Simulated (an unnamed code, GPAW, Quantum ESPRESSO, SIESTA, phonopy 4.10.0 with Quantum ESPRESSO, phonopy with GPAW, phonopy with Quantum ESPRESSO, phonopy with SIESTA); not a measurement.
# TlBi2 (P6/mmm): frozen phonons in the unit cell

Wanted: relaxed cell and Γ modes of TlBi2 (P6/mmm), from more than one program.

Calculated with Quantum ESPRESSO 7.5; DFT LDA, scalar-relativistic, plane waves, JTH PAW pseudopotentials (first level).

## Step 1: The starting structure

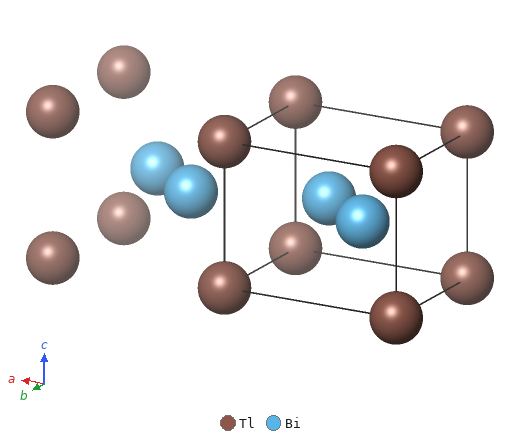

Start, viewed from a free direction; thallium brown, bismuth blue. 2×1×1 cells are drawn. Some periodic images of atoms are drawn too.

## Step 2: A first look

A cheap run with smearing and empty bands tells whether the crystal has a gap, which sets the smearing width and the k meshes later on.

This step: DFT LDA, scalar-relativistic, plane waves, PAW; PAW set soft_1 (unnamed code).

Contents of input.yaml:

```yaml
crystal:
  lattice:
    - [5.7086645028, 0.0, 0.0]
    - [-2.8543322514, 4.9438484811, 0.0]
    - [0.0, 0.0, 3.39375558]
  atoms:
    - { symbol: Tl, position: [0.0, 0.0, 0.0] }
    - { symbol: Bi, position: [0.66666667, 0.33333333, 0.5] }
    - { symbol: Bi, position: [0.33333333, 0.66666667, 0.5] }
kpoints:
  mp_grid: { grid: [6, 6, 6] }
hamiltonian:
  xc: lda
  pseudopotentials: { kind: paw, paw: { folder: soft_1 }, xc_functional: pbe }
scf:
  occupations: { method: gaussian, width: 0.1 }
output:
  forces: true
  stress: true
  eigenvalues: true
```

Run with:

```sh
> dft run input.yaml --threads 4 --pin off --max-ram 9216MiB --backend cpu --events-out ev --progress --plain --runs-dir out
```

Numbers of over 12 decimals in the logs are rounded to 6 here.

The program printed:

```text
Engine: dft, x86_64-unknown-linux-gnu
Pseudopotentials: kind: paw
Pseudopotential: Tl, paw, valence charge 13, recommended cutoff 420 eV (normal), soft_1/Tl.paw
Pseudopotential: Bi, paw, valence charge 15, recommended cutoff 420 eV (normal), soft_1/Bi.paw
Functional definition: SPW92
  exchange = slater_x
  correlation = pw_c
Crystal: 3 atoms, lattice volume = 95.781 Å³
Basis set: ecut = 420 eV, 1883 PW (Γ)
Bands: 26, of which v1, the nominal top of the filled ones, is band 22 counted from 1 (21 counted from 0)
Symmetry: 24 space group operations
Space group: P6/mmm (ITA 191), of the structure as read, at distance tolerance 4.6e-5 Å
k-points: 28 of 216
Non-local potential: Tl, projectors of the file, l = 0: 2, l = 1: 2, l = 2: 2, l = 3: 1
Non-local potential: Bi, projectors of the file, l = 0: 2, l = 1: 2, l = 2: 2, l = 3: 1
[...]
E_core_change = -0.151083  (= ΣΔE_core)
  E_smearing   = -0.011848  (= −TS)
  E_closure    = -0.000000  (closes the sum)
  Σ components = -35323.846301   (vs F -35323.846301, Δ=0.00e0)
--- Forces (eV/Å), atoms counted from 1 ---
  atom   1  Tl    -0.00000000     0.00000000     0.00000000
  atom   2  Bi    -0.00000000    -0.00000000     0.00000000
  atom   3  Bi     0.00000000     0.00000000     0.00000000
  max |Σ_I F_I| component: 3.94e-31 eV/Å
--- Stress (GPa, compression-positive) ---
       -2.815408       0.000000       0.000000
        0.000000      -2.815408       0.000000
        0.000000       0.000000      -3.510844
  P = ⅓ Tr σ = -3.0472 GPa (-30.472 kbar)
--- Band table (eV; the first three rows and the last of 28) ---
  k-point 0: bands = [... 18 lower, 7.1842, 7.1842, 8.4395, 8.4395, 12.4920, 15.5778, 16.7203, 16.7203]
  k-point 1: bands = [... 18 lower, 7.4659, 7.4659, 8.8758, 8.8758, 10.1104, 13.0627, 15.8683, 16.3237]
  k-point 2: bands = [... 18 lower, 7.9282, 8.1540, 8.1540, 9.9333, 10.1139, 10.1139, 12.1296, 14.3817]
  k-point 27: bands = [... 18 lower, 6.6486, 6.7022, 6.7022, 10.8133, 10.8133, 11.5323, 13.4698, 13.4698]
[key lines of the parts left out:]
SCF converged after 7 iterations
Free energy (F): -35323.846301 eV
Fermi energy:    10.412230 eV
```

Run time: 5.8 s. Hardware: 4 threads of Intel Xeon at 2.50GHz (Skylake/Cascade Lake), shared host; peak memory 0.41 GiB.

Worked out from the results:

- pressure: -3.047 GPa
- volume per atom: 31.93 Å³
- gap on the k-mesh: 0 eV

No gap opens on this mesh, so smearing is kept; the start stands at -3.0 GPa.

## Step 3: Relaxing the cell, Quantum ESPRESSO LDA

A level has its own equilibrium cell, which is sought here; levels that aren't relaxed below take the first one's cell. Plane waves with JTH PAW potentials: the basis doesn't move with the atoms and converges with the cutoff.

This step: DFT LDA, scalar-relativistic, plane waves, JTH PAW pseudopotentials (Quantum ESPRESSO 7.5).

Contents of relax.py:

```python
import os
import numpy as np
from ase.io import read, write
from ase.calculators.espresso import Espresso, EspressoProfile
from ase.constraints import FixSymmetry
from ase.optimize import BFGS
from ase.filters import FrechetCellFilter

def calculator(label):
    return Espresso(profile=EspressoProfile(command='mpirun -n 4 pw.x -nk 4', pseudo_dir=os.path.abspath('pseudo')), directory=label,
                    pseudopotentials={'Tl': 'Tl.upf', 'Bi': 'Bi.upf'}, kpts=(9, 9, 12),
                    input_data=dict(ecutwfc=54.0, ecutrho=270.0, occupations='smearing', smearing='fd', degauss=0.00735, conv_thr=1e-10,
                                    mixing_beta=0.7, electron_maxstep=200, tprnfor=True, tstress=True))

atoms = read('POSCAR')
atoms.set_constraint(FixSymmetry(atoms, symprec=1e-3))
atoms.calc = calculator('relax')
opt = BFGS(FrechetCellFilter(atoms), trajectory='relax.traj')
if not opt.run(fmax=0.002, steps=80):
    raise RuntimeError('relaxation not converged')
print('cell', atoms.cell.cellpar().round(4), 'volume per atom', round(atoms.get_volume() / len(atoms), 4))
```

Contents of POSCAR:

```
Tl Bi
 1.0000000000000000
     5.7086645027999996    0.0000000000000000    0.0000000000000000
    -2.8543322513999998    4.9438484810999999    0.0000000000000000
     0.0000000000000000    0.0000000000000000    3.3937555800000001
 Tl  Bi 
   1   2
Direct
  0.0000000000000000  0.0000000000000000  0.0000000000000000
  0.6666666700000000  0.3333333300000000  0.5000000000000000
  0.3333333300000000  0.6666666700000000  0.5000000000000000
```

Run with:

```sh
> python relax.py
```

The program printed:

```text
[clock times left out]
Step          Energy          fmax
BFGS:    0   -35131.202478        0.815781
BFGS:    1   -35131.221228        0.733961
BFGS:    2   -35131.268938        0.144865
BFGS:    3   -35131.273636        0.084262
BFGS:    4   -35131.273600        0.073816
BFGS:    5   -35131.273786        0.032001
BFGS:    6   -35131.274234        0.012404
BFGS:    7   -35131.274562        0.001485
cell [  5.5827   5.5827   3.2676  90.      90.     120.    ] volume per atom 29.3984
```

Relaxation path:

```csv
step,energy less that of the first step (eV),volume (Å³)
1,0.0000,95.78
2,-0.0188,94.78
3,-0.0665,87.33
4,-0.0712,88.27
5,-0.0711,88.22
6,-0.0713,88.01
7,-0.0718,88.11
8,-0.0721,88.20
```

```csv
"conventional cell, symmetrised",before,after,change
a (Å),5.709,5.583,-2.2 %
b (Å),5.709,5.583,-2.2 %
c (Å),3.394,3.268,-3.7 %
volume (Å³/atom),31.93,29.40,-7.9 %
```

Final coordinates:

```
CELL_PARAMETERS angstrom
5.58270 0.00000 0.00000
-2.79135 4.83476 0.00000
0.00000 0.00000 3.26758
ATOMIC_POSITIONS crystal
Tl 0.00000 0.00000 0.00000
Bi 0.66667 0.33333 0.50000
Bi 0.33333 0.66667 0.50000
```

Worked out from the results:

```yaml
volume_per_atom: 29.40 Å³
```

The cutoff is raised for this step, since the stress converges more slowly than the forces and a low one would shrink the cell.

## Step 4: Forces on displaced atoms, Quantum ESPRESSO LDA (own cell)

At the zone centre all cells move alike, so single atoms of the unit cell are moved, by 0.02 Å along the few directions that symmetry leaves unlike.

Contents of forces.py:

```python
import os
import numpy as np
from ase.io import read, write
from ase.calculators.espresso import Espresso, EspressoProfile
from glob import glob

def calculator(label):
    return Espresso(profile=EspressoProfile(command='mpirun -n 4 pw.x -nk 4', pseudo_dir=os.path.abspath('pseudo')), directory=label,
                    pseudopotentials={'Tl': 'Tl.upf', 'Bi': 'Bi.upf'}, kpts=(9, 9, 12),
                    input_data=dict(ecutwfc=40.0, ecutrho=200.0, occupations='smearing', smearing='fd', degauss=0.00735, conv_thr=1e-10,
                                    mixing_beta=0.7, electron_maxstep=200, tprnfor=True, tstress=False))

forces = []
for name in sorted(glob('POSCAR-*')):
    atoms = read(name, format='vasp')
    atoms.calc = calculator(name.replace('POSCAR', 'disp'))
    forces.append(atoms.get_forces())
    print(name, 'energy', round(atoms.get_potential_energy(), 6), 'eV  largest force', round(float(abs(forces[-1]).max()), 5), 'eV/A', flush=True)
np.save('forces.npy', np.array(forces))
```

Contents of POSCAR:

```
Tl Bi
 1.0000000000000000
     5.5826954858011852    0.0000000000000000    0.0000000000000000
    -2.7913477679005929    4.8347560978627762    0.0000000000000000
     0.0000000000000000    0.0000000000000000    3.2675842999999993
 Tl  Bi 
   1   2
Direct
  0.0000000000000000  0.0000000000000000  0.0000000000000000
  0.6666666666666666  0.3333333333333333  0.5000000000000000
  0.3333333333333333  0.6666666666666666  0.5000000000000000
```

Contents of displace.py:

```python
import phonopy
from phonopy.interface.calculator import read_crystal_structure, write_supercells_with_displacements

cell, info = read_crystal_structure('POSCAR', interface_mode='vasp')
ph = phonopy.Phonopy(cell, supercell_matrix=[1, 1, 1], primitive_matrix='P')
ph.generate_displacements(distance=0.02)
write_supercells_with_displacements('vasp', ph.supercell, ph.supercells_with_displacements)
ph.save('phonopy_disp.yaml')
print(len(ph.supercells_with_displacements), 'displaced supercells of', len(ph.supercell), 'atoms')
```

Run with:

```sh
> python displace.py
> python forces.py
```

The program printed:

```text
POSCAR-001 energy -35131.199665 eV  largest force 0.03098 eV/A
POSCAR-002 energy -35131.199449 eV  largest force 0.05614 eV/A
```

The largest force components lie between 0.031 and 0.056 eV/Å. The forces are taken at 40 Ry, well under the cutoff of the relaxation, so they carry a larger basis error.

## Step 5: Force constants by phonopy, Quantum ESPRESSO LDA (own cell)

Forces over shifts give the constants, symmetry fills in the rest, and the drift of the forces is removed so that the acoustic modes vanish at Γ.

Contents of phonons.py:

```python
import numpy as np
import phonopy

ph = phonopy.load('phonopy_disp.yaml', produce_fc=False, is_nac=False)
f = np.load('forces.npy')
ph.forces = f - f.mean(axis=1, keepdims=True)
ph.produce_force_constants()
ph.symmetrize_force_constants()
ph.run_qpoints([[0, 0, 0]])
print('THz', np.round(ph.qpoints.frequencies[0], 3))
ph.set_irreps([0, 0, 0], degeneracy_tolerance=0.05)
ph.show_irreps()
```

Run with:

```sh
> python phonons.py
```

The program printed:

```text
THz [0.    0.    0.    0.827 0.891 1.785 1.785 2.563 2.563]

-------------------------------
  Irreducible representations
-------------------------------
q-point: [0. 0. 0.]
Point group: 6/mmm
Point group at q-point: 6/mmm

Original rotation matrices:

     1         2         3         4         5         6
 --------  --------  --------  --------  --------  --------
  1  0  0  -1  0  0   1 -1  0  -1  1  0   0 -1  0   0  1  0
  0  1  0   0 -1  0   1  0  0  -1  0  0   1 -1  0  -1  1  0
  0  0  1   0  0 -1   0  0  1   0  0 -1   0  0  1   0  0 -1

     7         8         9        10        11        12
 --------  --------  --------  --------  --------  --------
 -1  0  0   1  0  0  -1  1  0   1 -1  0   0  1  0   0 -1  0
  0 -1  0   0  1  0  -1  0  0   1  0  0  -1  1  0   1 -1  0
  0  0  1   0  0 -1   0  0  1   0  0 -1   0  0  1   0  0 -1

    13        14        15        16        17        18
 --------  --------  --------  --------  --------  --------
  0 -1  0   0  1  0  -1  0  0   1  0  0  -1  1  0   1 -1  0
 -1  0  0   1  0  0  -1  1  0   1 -1  0   0  1  0   0 -1  0
  0  0 -1   0  0  1   0  0 -1   0  0  1   0  0 -1   0  0  1

    19        20        21        22        23        24
 --------  --------  --------  --------  --------  --------
  0  1  0   0 -1  0   1  0  0  -1  0  0   1 -1  0  -1  1  0
  1  0  0  -1  0  0   1 -1  0  -1  1  0   0 -1  0   0  1  0
  0  0 -1   0  0  1   0  0 -1   0  0  1   0  0 -1   0  0  1

Transformation matrix:

 1.000  0.000  0.000
 0.000  1.000  0.000
 0.000  0.000  1.000

Rotation matrices after transformation matrix:

     E         i        C6        S3        C3        S6
 --------  --------  --------  --------  --------  --------
  1  0  0  -1  0  0   1 -1  0  -1  1  0   0 -1  0   0  1  0
  0  1  0   0 -1  0   1  0  0  -1  0  0   1 -1  0  -1  1  0
  0  0  1   0  0 -1   0  0  1   0  0 -1   0  0  1   0  0 -1

    C2        sgh       C3        S6        C6        S3
 --------  --------  --------  --------  --------  --------
 -1  0  0   1  0  0  -1  1  0   1 -1  0   0  1  0   0 -1  0
  0 -1  0   0  1  0  -1  0  0   1  0  0  -1  1  0   1 -1  0
  0  0  1   0  0 -1   0  0  1   0  0 -1   0  0  1   0  0 -1

   C2''       sgv       C2'       sgd      C2''       sgv
 --------  --------  --------  --------  --------  --------
  0 -1  0   0  1  0  -1  0  0   1  0  0  -1  1  0   1 -1  0
 -1  0  0   1  0  0  -1  1  0   1 -1  0   0  1  0   0 -1  0
  0  0 -1   0  0  1   0  0 -1   0  0  1   0  0 -1   0  0  1

    C2'       sgd      C2''       sgv       C2'       sgd
 --------  --------  --------  --------  --------  --------
  0  1  0   0 -1  0   1  0  0  -1  0  0   1 -1  0  -1  1  0
  1  0  0  -1  0  0   1 -1  0  -1  1  0   0 -1  0   0  1  0
  0  0 -1   0  0  1   0  0 -1   0  0  1   0  0 -1   0  0  1

Character table:

  1 (  -0.000): Not found. Try adjusting tolerance value in IRREPS.
    ( 3,   0.0) ( 3, 180.0) ( 2,   0.0) ( 2, 180.0) ( 0,   0.0) ( 0,   0.0)
    ( 1, 180.0) ( 1,   0.0) ( 0,   0.0) ( 0,   0.0) ( 2,   0.0) ( 2, 180.0)
    ( 1, 180.0) ( 1,   0.0) ( 1, 180.0) ( 1,   0.0) ( 1, 180.0) ( 1,   0.0)
    ( 1, 180.0) ( 1,   0.0) ( 1, 180.0) ( 1,   0.0) ( 1, 180.0) ( 1,   0.0)

  4 (   0.827): B1g
    ( 1,   0.0) ( 1,   0.0) ( 1, 180.0) ( 1, 180.0) ( 1,   0.0) ( 1,   0.0)
    ( 1, 180.0) ( 1, 180.0) ( 1,   0.0) ( 1,   0.0) ( 1, 180.0) ( 1, 180.0)
    ( 1, 180.0) ( 1, 180.0) ( 1,   0.0) ( 1,   0.0) ( 1, 180.0) ( 1, 180.0)
    ( 1,   0.0) ( 1,   0.0) ( 1, 180.0) ( 1, 180.0) ( 1,   0.0) ( 1,   0.0)

  5 (   0.891): A2u
    ( 1,   0.0) ( 1, 180.0) ( 1,   0.0) ( 1, 180.0) ( 1,   0.0) ( 1, 180.0)
    ( 1,   0.0) ( 1, 180.0) ( 1,   0.0) ( 1, 180.0) ( 1,   0.0) ( 1, 180.0)
    ( 1, 180.0) ( 1,   0.0) ( 1, 180.0) ( 1,   0.0) ( 1, 180.0) ( 1,   0.0)
    ( 1, 180.0) ( 1,   0.0) ( 1, 180.0) ( 1,   0.0) ( 1, 180.0) ( 1,   0.0)

  6 (   1.785): E1u
    ( 2,   0.0) ( 2, 180.0) ( 1,   0.0) ( 1, 180.0) ( 1, 180.0) ( 1,   0.0)
    ( 2, 180.0) ( 2,   0.0) ( 1, 180.0) ( 1,   0.0) ( 1,   0.0) ( 1, 180.0)
    ( 0,   0.0) ( 0,   0.0) ( 0,   0.0) ( 0,   0.0) ( 0,   0.0) ( 0,   0.0)
    ( 0,   0.0) ( 0,   0.0) ( 0,   0.0) ( 0,   0.0) ( 0,   0.0) ( 0,   0.0)

  8 (   2.563): E2g
    ( 2,   0.0) ( 2,   0.0) ( 1, 180.0) ( 1, 180.0) ( 1, 180.0) ( 1, 180.0)
    ( 2,   0.0) ( 2,   0.0) ( 1, 180.0) ( 1, 180.0) ( 1, 180.0) ( 1, 180.0)
    ( 0,   0.0) ( 0,   0.0) ( 0,   0.0) ( 0,   0.0) ( 0,   0.0) ( 0,   0.0)
    ( 0,   0.0) ( 0,   0.0) ( 0,   0.0) ( 0,   0.0) ( 0,   0.0) ( 0,   0.0)
```

Numbers from this step:

- highest optical zone-centre mode (no LO-TO term): 85.48 cm⁻¹
- lowest optical zone-centre mode: 27.6 cm⁻¹

No LO-TO term; unit eigenvectors of the mass-weighted matrix. The modes at Γ (shares of kinetic energy by element, %):

```csv
mode,frequency (cm⁻¹),Tl %,Bi %
1,0.0,33,67
2,0.0,33,67
3,0.0,33,67
4,27.6,0,100
5,29.7,67,33
6,59.5,67,33
7,59.5,67,33
8,85.5,0,100
9,85.5,0,100
```

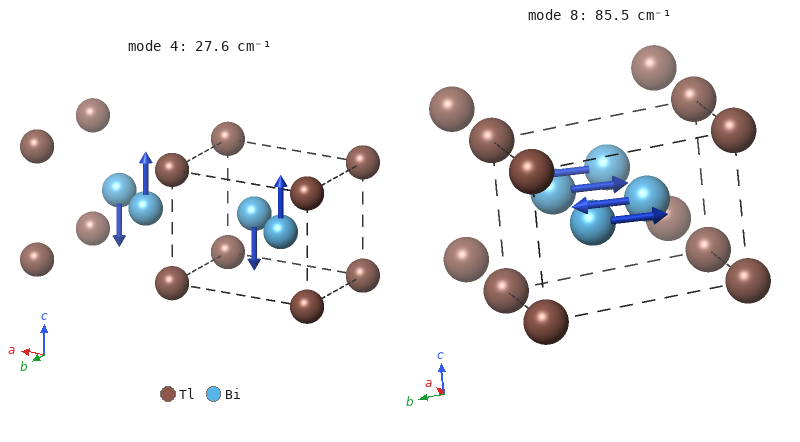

Displacement patterns of modes 4 and 8 at Γ; arrows are exaggerated. 2×1×1 cells are drawn. Some periodic images of atoms are drawn too.

The lowest optical mode at Γ lies at 28 cm⁻¹.

## Step 6: Relaxing the cell, GPAW LDA

A level has its own equilibrium cell, which is sought here; levels that aren't relaxed below take the first one's cell. Plane waves don't move with the atoms and converge with the cutoff; the PAW setups add fixed atomic parts.

This step: DFT LDA, scalar-relativistic, plane waves, GPAW PAW setups (GPAW 26.7.0).

Contents of relax.py:

```python
import os
import numpy as np
from ase.io import read, write
from gpaw import GPAW, PW, FermiDirac
from ase.constraints import FixSymmetry
from ase.optimize import BFGS
from ase.filters import FrechetCellFilter

def calculator(label):
    return GPAW(mode=PW(650), xc='LDA', kpts={'size': (9, 9, 14), 'gamma': True}, occupations=FermiDirac(0.1),
                convergence={'forces': 1e-4, 'density': 1e-7}, maxiter=200, txt=label + '.txt')

atoms = read('POSCAR')
atoms.set_constraint(FixSymmetry(atoms, symprec=1e-3))
atoms.calc = calculator('relax')
opt = BFGS(FrechetCellFilter(atoms), trajectory='relax.traj')
if not opt.run(fmax=0.002, steps=80):
    raise RuntimeError('relaxation not converged')
print('cell', atoms.cell.cellpar().round(4), 'volume per atom', round(atoms.get_volume() / len(atoms), 4))
```

POSCAR is that of step 4.

Run with:

```sh
> mpirun -n 4 gpaw python relax.py
```

The program printed:

```text
[clock times left out]
Step          Energy          fmax
BFGS:    0      -14.147381        0.104736
BFGS:    1      -14.147599        0.091716
BFGS:    2      -14.148302        0.008658
BFGS:    3      -14.148305        0.008054
BFGS:    4      -14.148315        0.002885
BFGS:    5      -14.148314        0.000775
cell [  5.5895   5.5895   3.2816  90.      90.     120.    ] volume per atom 29.5959
cell [  5.5895   5.5895   3.2816  90.      90.     120.    ] volume per atom 29.5959
cell [  5.5895   5.5895   3.2816  90.      90.     120.    ] volume per atom 29.5959
cell [  5.5895   5.5895   3.2816  90.      90.     120.    ] volume per atom 29.5959
```

Relaxation path:

```csv
step,energy less that of the first step (eV),volume (Å³)
1,0.0000,88.20
2,-0.0002,88.28
3,-0.0009,88.80
4,-0.0009,88.81
5,-0.0009,88.80
6,-0.0009,88.79
```

```csv
"conventional cell, symmetrised",before,after,change
a (Å),5.583,5.589,+0.1 %
b (Å),5.583,5.589,+0.1 %
c (Å),3.268,3.282,+0.4 %
volume (Å³/atom),29.40,29.60,+0.7 %
```

Final coordinates:

```cif
data_structure
_symmetry_space_group_name_H-M 'P 1'
_symmetry_Int_Tables_number 1
_cell_length_a 5.5895
_cell_length_b 5.5895
_cell_length_c 3.2816
_cell_angle_alpha 90.000
_cell_angle_beta 90.000
_cell_angle_gamma 120.000
_cell_volume 88.79
loop_
_atom_site_label
_atom_site_type_symbol
_atom_site_fract_x
_atom_site_fract_y
_atom_site_fract_z
_atom_site_occupancy
Tl1 Tl 0.00000 0.00000 0.00000 1
Bi2 Bi 0.66667 0.33333 0.50000 1
Bi3 Bi 0.33333 0.66667 0.50000 1
```

Numbers from this step:

```yaml
volume_per_atom: 29.60 Å³
```

Its volume is 0.7 % above that of the first level. The cutoff is raised for this step, since the stress converges more slowly than the forces and a low one would shrink the cell.

## Step 7: Forces on displaced atoms, GPAW LDA (own cell)

Contents of forces.py:

```python
import os
import numpy as np
from ase.io import read, write
from gpaw import GPAW, PW, FermiDirac
from glob import glob
from ase.parallel import parprint, world

def calculator(label):
    return GPAW(mode=PW(600), xc='LDA', kpts={'size': (9, 9, 14), 'gamma': True}, occupations=FermiDirac(0.1),
                convergence={'forces': 1e-4, 'density': 1e-7}, maxiter=200, txt=label + '.txt')

forces = []
for name in sorted(glob('POSCAR-*')):
    atoms = read(name, format='vasp')
    atoms.calc = calculator(name.replace('POSCAR', 'disp'))
    forces.append(atoms.get_forces())
    parprint(name, 'energy', round(atoms.get_potential_energy(), 6), 'eV  largest force', round(float(abs(forces[-1]).max()), 5), 'eV/A', flush=True)
if world.rank == 0:
    np.save('forces.npy', np.array(forces))
```

Contents of POSCAR:

```
Tl Bi
 1.0000000000000000
     5.5894728854711664    0.0000000000000000    0.0000000000000000
    -2.7947364177355829    4.8406255270160932    0.0000000000000000
     0.0000000000000000    0.0000000000000000    3.2815575999999993
 Tl  Bi 
   1   2
Direct
  0.0000000000000000  0.0000000000000000  0.0000000000000000
  0.6666666666666666  0.3333333333333333  0.5000000000000000
  0.3333333333333333  0.6666666666666666  0.5000000000000000
```

displace.py is that of step 4.

Run with:

```sh
> python displace.py
> mpirun -n 4 gpaw python forces.py
```

The program printed:

```text
POSCAR-001 energy -14.12783 eV  largest force 0.02842 eV/A
POSCAR-002 energy -14.127591 eV  largest force 0.05504 eV/A
```

Numbers from this step:

* net force left over, by displaced cell: 0, 0 eV/Å

The largest force components lie between 0.028 and 0.055 eV/Å.

(Continued in part 2 of 2.)

[Host names and launcher messages were left out of these logs when they were recorded.]

[Logs are printed without paths, hosts, clocks, repeated set-up lines and the standing remarks that a program may print on its own settings, such as how far it seeks lower states.]

[Hosts, paths, dates, database ids (printed as entryN), source tags and the programs' standing remarks are cut or masked in the printed files.]
